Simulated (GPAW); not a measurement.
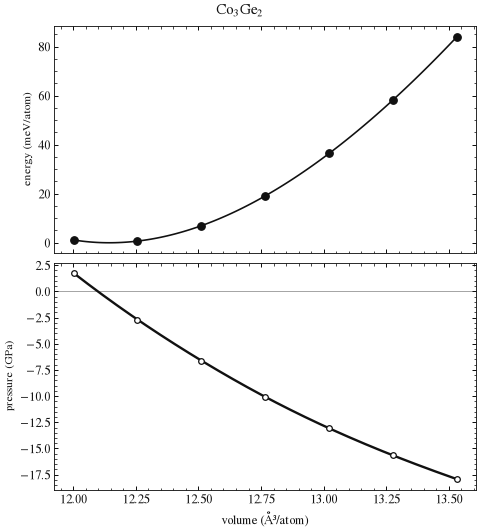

Plotted: energy and pressure against volume for Co₃Ge₂, space group P-6m2 (No. 187).

Cell as given: a = 3.902 Å, b = 3.902 Å, c = 4.840 Å, α = 90.00°, β = 90.00°, γ = 120.00°; 5 atoms.

Computed with GPAW 26.7.0: PAW DFT in plane waves, on a grid or in atomic orbitals, collinear spins; energies at scaled volumes of the given cell, shape and fractions fixed, counted from the fit's minimum, third-order Birch-Murnaghan fit. Level: LDA, collinear spin.

k mesh 5×5×4; occupations Fermi–Dirac; smearing width 0.05 eV; potentials GPAW PAW data sets (gpaw data 1.2.1); wave cutoff 600 eV; program settings basis pw.

> What equilibrium volume and bulk modulus follow from the curve?

A third-order Birch–Murnaghan fit gives V0 = 12.14 Å³/atom, B0 = 213 GPa and B′ = 5.4.

> Read off the course of the pressure.

It falls from 1.76 GPa at volume 12.00 Å³/atom to −17.94 GPa at 13.53 Å³/atom, and changes sign near 12.10 Å³/atom.

Limits of the calculation: coarse k mesh; shape and atomic fractions are frozen while scaling, which makes layered, chain and framework solids too stiff.

The computed values:

| volume (Å³/atom) | energy (meV/atom) | pressure (GPa) |
| --- | --- | --- |
| 12.00 | 1.15 | 1.76 |
| 12.26 | 0.70 | −2.69 |
| 12.51 | 6.93 | −6.61 |
| 12.77 | 19.17 | −10.08 |
| 13.02 | 36.49 | −13.08 |
| 13.28 | 58.30 | −15.67 |
| 13.53 | 84.09 | −17.94 |

The LDA equation of state behind this (5 atoms in its input) needed 7.7 min of wall time on one thread of Intel Xeon Platinum 8488C (Sapphire Rapids). The host was shared, so the time is rough.
